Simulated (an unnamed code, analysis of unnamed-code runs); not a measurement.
# V_S (site 1) (+1) in a 52-atom cell of Li9S3N (Pm-3m), part 2 of 2

One charge state (+1) of a vacancy in Li9S3N (Pm-3m), run in a cell of 52 host atoms with 1 S taken out.

unnamed code; plane-wave PAW DFT, PBEsol; relaxation and single points of a defect supercell at fixed charge in a uniform background.

So far: The structure; Relaxation, PBEsol.

### Step 3. Single point on the relaxed structure

Level of this step: plane-wave PAW DFT, PBEsol; single point of a charged defect supercell on the structure relaxed with PBEsol (unnamed code).

This run also reports how far each state near the gap is spread, and the spin density at the nuclei.

qp1_M1.point/input.yaml

```yaml
crystal:
  checkpoint: "../qp1_M1.relax_smeared.run"
  host: checkpoint
total_charge: 1
basis:
  ecutwfc: 420
  xc_grid: 2
hamiltonian:
  xc: pbesol
kpoints:
  mp_grid: { grid: [1, 1, 1] }
magnetization:
  spin_polarized: true
  initial_magnetization: 1
  spin_locking: { lock_magnetization: hard }
scf:
  occupations: { method: fermi_dirac, width: 0.01 }
  max_iter: 100
output:
  forces: true
  eigenvalues: true
  charged_corrections:
    epsilon: 4.54
    static_epsilon: 11.18
    defect_position: [0.25, 0.5, 0.25]
  eigenstates: { localisation: true }
  populations: true
  efg: {}
  band_densities: [{ bands: [v1, v1] }, { bands: [c1, c1] }]
  write_density: true
  write_potential: true
  volumetric_format: npy
checkpoint:
  read: "../qp1_M1.relax_smeared.run"
  write: "../qp1_M1.point.run"
  compress: false
  write_wavefunctions: false
  write_every: 100000
```

Launch:

```bash
$ dft run input.yaml --threads 4 --pin off --max-ram 7536MiB --backend cpu --events-out ev --progress --plain --runs-dir out
```

Numbers of over 12 decimals in the logs are rounded to 6 here.

Output:

```text
[...]
crystal.checkpoint: the structure is that of <dir>, a `relax` run, at its step 4: its result, under pbesol at a charge of 1 e; 51 atoms read, 0 with a starting moment; crystal.structure_sha256 for this input is
[...]
Crystal: 51 atoms, lattice volume = 649.201 Å³
Basis set: ecut = 420 eV, 12695 PW (Γ), exchange–correlation on 128×128×128 points (8 copies of the dense FFT grid, shifted against one another)
Bands: 148, of which v1, the nominal top of the filled ones, is band 97 counted from 1 (96 counted from 0)
Symmetry: 1 space group operations
[...]
k-points: 1
[...]
Stability of the state it starts from, as read at its close in the collinear treatment: not read negative (Ritz values of 1 − χ₀K, real part plus size of imaginary part, from 1.1 to 1.6, by its mixing steps under no symmetry); [...]
Starting moments: Σ|m| = 1 μB on 51 of 51 sites; this step starts from the density that it was given
[...]
SCF iter   1: F=—  HF=-18610.740166 eV  |F-HF|=—  |Δ(HF+E_count)|=         —  Δρ=1.28e-6 (↑1.20e-6 ↓1.28e-6)  dr2=5.07e-8  dr2_m=1.26e-10  M=1.000 μB ∫|m|=1.111 μB  β_m=0.30  ethr=8.31e-11  ⟨swp⟩=4.0  Hψ=698  notcnv=0
[...]
SCF iter   2: F=-18610.740166 eV  HF=-18610.740166 eV  |F-HF|=4.71e-9  |Δ(HF+E_count)|=  5.53e-10  Δρ=7.43e-7 (↑6.45e-7 ↓7.43e-7)  dr2=1.56e-8  dr2_m=8.20e-11  M=1.000 μB ∫|m|=1.111 μB  ethr=2.63e-11  ⟨swp⟩=6.0  Hψ=1060  notcnv=0
SCF 1 converged in 2 iterations: F = -18610.740166 eV  dr2 = 1.56e-8
[...]
SCF converged after 2 iterations
[...]
Magnetization: 1.0000 μB (97.0000 up, 96.0000 down)
Absolute magnetization: 1.1109 μB (∫|ρ↑−ρ↓|, with the PAW one-centre terms)
[...]
Per-site moments (μB) at R_I (Å): [(0.000741481, 0.850994), (0.000616962, 0.841115), (0.000740498, 0.851058), [... 48 left out ...]
Free energy (F): -18610.740166 eV
[...]
Internal energy: -18610.740166 eV  (E = F + TS)
E sigma→0 (E₀):  -18610.740166 eV
Fermi energy:    4.416433 (↑ 4.940588, ↓ 4.126760) eV
[...]
--- Forces (eV/Å), atoms counted from 1 ---
  atom   1  Li    -0.00078680    -0.00005391    -0.00067054
  atom   2  Li    -0.00072593     0.00070543     0.00029825
  [... 1 atom left out ...]
  atom   4  Li     0.00099718     0.00043362     0.00111324
  atom   5  Li     0.00008756     0.00018052    -0.00039836
  [... 4 atoms left out ...]
  atom  10  Li     0.00042216    -0.00035807     0.00131010
  [... 2 atoms left out ...]
  atom  13  Li    -0.00090979    -0.00094277    -0.00071601
  [... 4 atoms left out ...]
  atom  18  Li     0.00117026     0.00117309    -0.00115103
  [... 3 atoms left out ...]
  atom  22  Li     0.00024183     0.00032921    -0.00050594
  [... 3 atoms left out ...]
  atom  26  Li    -0.00064811     0.00013457     0.00055527
  [... 1 atom left out ...]
  atom  28  Li    -0.00016790     0.00005588     0.00030175
  [... 1 atom left out ...]
  atom  30  Li    -0.00090125    -0.00010640     0.00086738
  [... 5 atoms left out ...]
  atom  36  Li    -0.00063372    -0.00056113     0.00023092
  [... 15 atoms left out ...]
  max |Σ_I F_I| component: 2.03e-5 eV/Å
--- PAW observables at the nuclei: V_zz in 10²¹ V/m², potentials from the cell's mean, atoms counted from 1 ---
  [... 6 lines on atoms farther from the defect left out ...]
  atom   4  Li V_zz =    -0.346401   η = 0.4680   by run symmetry: allowed
            electrostatic potential = -165.685824 V   contact ρ = 93.125396 e/Å³   contact ρ_s (e/Å³): all electrons +0.038638, valence +0.036701
  atom   5  Li V_zz =    -0.346677   η = 0.4679   by run symmetry: allowed
[...]
atom  10  Li V_zz =    -0.346462   η = 0.4678   by run symmetry: allowed
[...]
atom  13  Li V_zz =    -0.346420   η = 0.4672   by run symmetry: allowed
[...]
atom  18  Li V_zz =    -0.346364   η = 0.4663   by run symmetry: allowed
[...]
atom  22  Li V_zz =    -0.346635   η = 0.4688   by run symmetry: allowed
[...]
atom  26  Li V_zz =    +0.012197   η = 0.0066   by run symmetry: allowed
[...]
atom  28  Li V_zz =    +0.012192   η = 0.0030   by run symmetry: allowed
[...]
atom  30  Li V_zz =    -0.346468   η = 0.4677   by run symmetry: allowed
[...]
atom  36  Li V_zz =    -0.346480   η = 0.4680   by run symmetry: allowed
[...]
--- Charged-cell corrections in eV (Makov–Payne, q = +1.000 e, ε = 4.540 of the electrons, 11.180 with the ions) ---
[...]
E_corr1          = +0.529021  (monopole, q²α_M/2εL)
  F Makov-Payne    = n/a  (the rows are of the electrons' constant alone; dft place-levels tells what screens the charge)
[...]
--- Band table (eV) ---
[...]
--- Löwdin populations: 51 sites ---
  site symbol       q [e]    m [muB]
     0     Li      2.3635     0.0012
     1     Li      2.3642     0.0012
  [... 1 atom left out ...]
     3     Li      2.3804     0.0544
     4     Li      2.3803     0.0543
  [... 4 atoms left out ...]
     9     Li      2.3805     0.0546
  [... 2 atoms left out ...]
    12     Li      2.3805     0.0546
  [... 4 atoms left out ...]
    17     Li      2.3807     0.0549
  [... 3 atoms left out ...]
    21     Li      2.3802     0.0541
  [... 3 atoms left out ...]
    25     Li      2.3696     0.0349
  [... 1 atom left out ...]
    27     Li      2.3696     0.0349
  [... 1 atom left out ...]
    29     Li      2.3804     0.0545
  [... 5 atoms left out ...]
    35     Li      2.3804     0.0544
  [... 15 atoms left out ...]
  spilling = 0.017330 (of n_electrons = 193.000000)
--- Band densities, each state counted as filled ---
  window                                       electrons  max residual (eV)  cut levels
  bands: [v1, v1]                    1.000000 + 1.000000             7.6e-5           0
  bands: [c1, c1]                    1.000000 + 1.000000             1.1e-5           0
```

Wall time 11 s (4 threads of Intel Xeon Platinum 8259CL at 2.50GHz (Skylake/Cascade Lake), shared host); peak memory 0.95 GiB.

From eigenstates.tsv, first k-point; energies on the run's zero. The participation number counts the atoms that a state is spread over, of 51; bands count from 0.

```
spin  band  energy (eV)  occupation  participation  largest share on  share
down    90        3.099        1.00            6.2               N49   0.28
down    91        3.159        1.00           11.9               N49   0.14
down    92        3.164        1.00           11.8               N51   0.14
down    93        3.327        1.00           12.5               N49   0.14
down    94        3.377        1.00           10.3               N48   0.20
down    95        3.377        1.00           10.3               N49   0.20
down    96        4.869        0.00           21.4              Li18   0.07
down    97        5.989        0.00           42.6              Li15   0.03
down    98        6.190        0.00           44.4               Li4   0.03
down    99        6.579        0.00           37.6              Li25   0.07
down   100        7.626        0.00           37.0              Li26   0.06
  up    91        3.150        1.00           12.5               N51   0.14
  up    92        3.160        1.00           11.9               N49   0.14
  up    93        3.323        1.00           12.5               N49   0.14
  up    94        3.376        1.00           10.0               N48   0.20
  up    95        3.376        1.00           10.0               N49   0.20
  up    96        3.964        1.00           17.8              Li18   0.08
  up    97        5.918        0.00           42.7              Li15   0.03
  up    98        6.011        0.00           45.1              Li22   0.03
  up    99        6.511        0.00           35.7              Li25   0.07
  up   100        7.070        0.00           14.6              Li26   0.14
  up   101        7.214        0.00           17.4              Li18   0.08
```

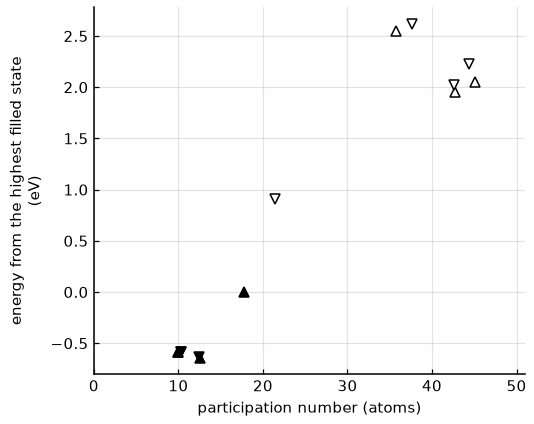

States next to the filling edge at the first k-point: energy against spread. Filled marks are occupied, open marks empty; triangles up and down are the spins.

Under PBEsol at the zone centre alone, the highest filled state is spin up, spread over 18 of 51 atoms, and the lowest empty one, 0.91 eV above it, is spin down, spread over 21 of 51 atoms.

Valence electrons by atom (Löwdin), nearest atoms first, with the excess over far atoms of the same element, which can also hold differences between inequivalent host sites (the log counts sites from 0):

```
atom  distance from the centre (Å)  electrons  excess
Li36                          2.58      2.380   0.018
 Li5                          2.59      2.380   0.017
Li30                          2.59      2.380   0.018
 Li4                          2.59      2.380   0.018
Li18                          2.59      2.381   0.018
Li13                          2.60      2.380   0.018
Li10                          2.60      2.380   0.018
Li22                          2.61      2.380   0.017
```

The atoms' spheres hold 0.11 of the 1 μB, none over 0.02 μB.

Contact couplings A = (2/3) μ0 ge μB gN μN ρs / (2S h), for each element's most abundant magnetic isotope:

```
atom  isotope  distance from the centre (Å)  contact spin density (e/Å³)  A (MHz)
 S45      33S                          5.45                        0.364     18.6
 S46      33S                          5.45                        0.364     18.5
Li25      7Li                          6.09                       0.0398     10.2
Li27      7Li                          6.09                       0.0398     10.2
Li18      7Li                          2.59                       0.0389     10.0
Li13      7Li                          2.60                       0.0387     10.0
Li10      7Li                          2.60                       0.0387     10.0
 Li4      7Li                          2.59                       0.0386      9.9
Li30      7Li                          2.59                       0.0386      9.9
Li36      7Li                          2.58                       0.0386      9.9
```

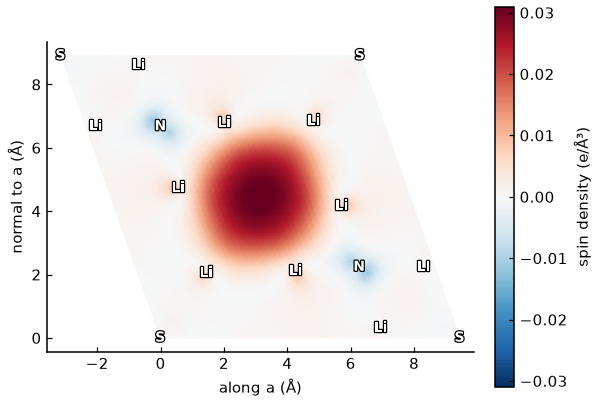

Spin density in the ac plane at fractional y = 0.500, through the centre, with atoms of Li and S and N within 0.45 Å of it.

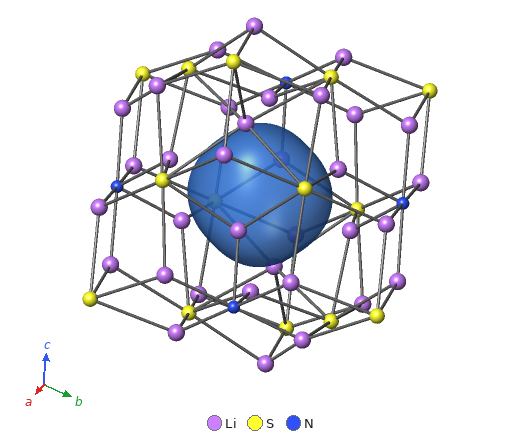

Surface of spin density = 0.012 e/Å³, which holds about 50 % of the integral of its size. Atoms within 5.5 Å of the centre are drawn.

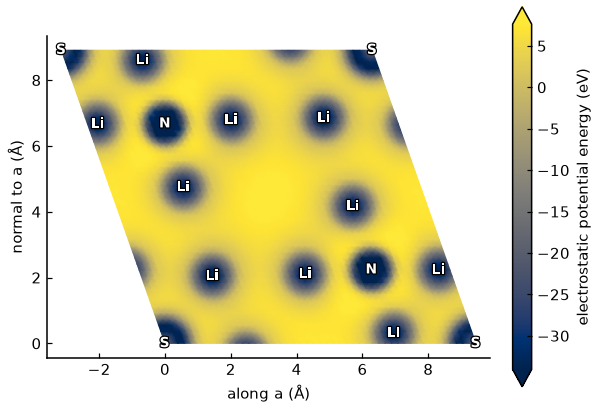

Electrostatic potential energy in the ac plane at fractional y = 0.500, through the centre, with atoms of Li and S and N within 0.45 Å of it. With pseudopotentials it is smooth inside the atoms' cores, unlike the true potential.

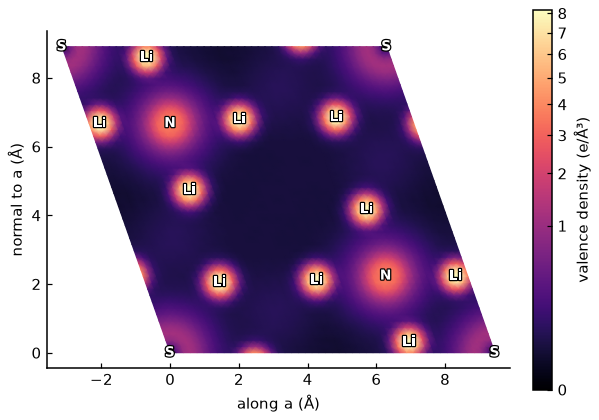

Valence density in the ac plane at fractional y = 0.500, through the centre, with atoms of Li and S and N within 0.45 Å of it. It is the smooth field of the valence electrons, not physical close to the nuclei. The colour scale is stretched toward low values.

From the caveats of place-levels on the PBEsol run of this state at the zone centre alone, each cut to its opening words:

- charge +1 (1 μB): it parts from the run at its places by a charge that spreads by about 1.4 Å along one vector (1.3 Å or more is wide), by its potential at epsilon 4.54, taken [...]
- charge +1 (1 μB): its only k-point is the zone centre, where a defect's energies can be off by tenths of an eV or more
- charge +1 (1 μB): its alignment with the host at atomic sites is doubtful: the mean over the far sites moves by +0.0601 eV from their farther parts to their nearer, more than [...]

### Step 4. Summary of results

```yaml
charge: +1
total_moment: 1.00 μB, locked in the input
energy_gained_in_the_first_finished_relaxation_of_this_state_as_set_up: 1.15 eV, from the randomly displaced start
largest_displacement_from_the_ideal_sites: 0.21 Å
atoms_nearest_to_the_centre: Li 2.58, Li 2.59, Li 2.59, Li 2.59, Li 2.59, Li 2.60, Li 2.60, Li 2.61 Å
highest_filled_state_at_the_first_k_point: spin up, spread over 18 of 51 atoms
lowest_empty_state_at_the_first_k_point: 0.91 eV above it, spin down, spread over 21 of 51 atoms
```

At charge +1 the cell relaxes by 1.15 eV from its start (a figure that depends in part on that start) in its first finished relaxation; after the last one (PBEsol) atoms stand up to 0.21 Å from the ideal sites; at the first k-point the highest filled state is spread over 18 of 51 atoms and the lowest empty one lies 0.91 eV above it. place-levels (PBEsol) holds charge +1 at 1 μB. The energy fell by 1.151 eV from the randomly displaced start; against the sites as typed, Li26 ends farthest off, by 0.21 Å, once the mean shift is taken out. Against a neutral run at the same places, place-levels reads the difference in charge as wide (1.37 Å where it is widest against the cell, wide from 1.34 Å); the carrier so read can be that of either run. Under PBEsol the spin or a carrier reads as spread out; as far as it is, those hyperfine couplings shrink as the cell grows and aren't those of a centre alone. Keep in mind: sampling at the zone centre alone can move energies of charged and open-shell states by tenths of an eV or more in cells of this size; PBEsol makes the gap too small and tends to spread out bound carriers.

[Logs are printed without paths, hosts, clocks, repeated set-up lines and the standing remarks that a program may print on its own settings, such as how far it seeks lower states.]

[Hosts, paths, dates, database ids (printed as entryN), source tags and the programs' standing remarks are cut or masked in the printed files.]

[A defect's name tells the site on which it was built; relaxed atoms can leave that site.]

[For some hosts the program warned that the k-mesh of the response run may be too coarse for force constants and the static dielectric constant; such warnings are not shown here.]
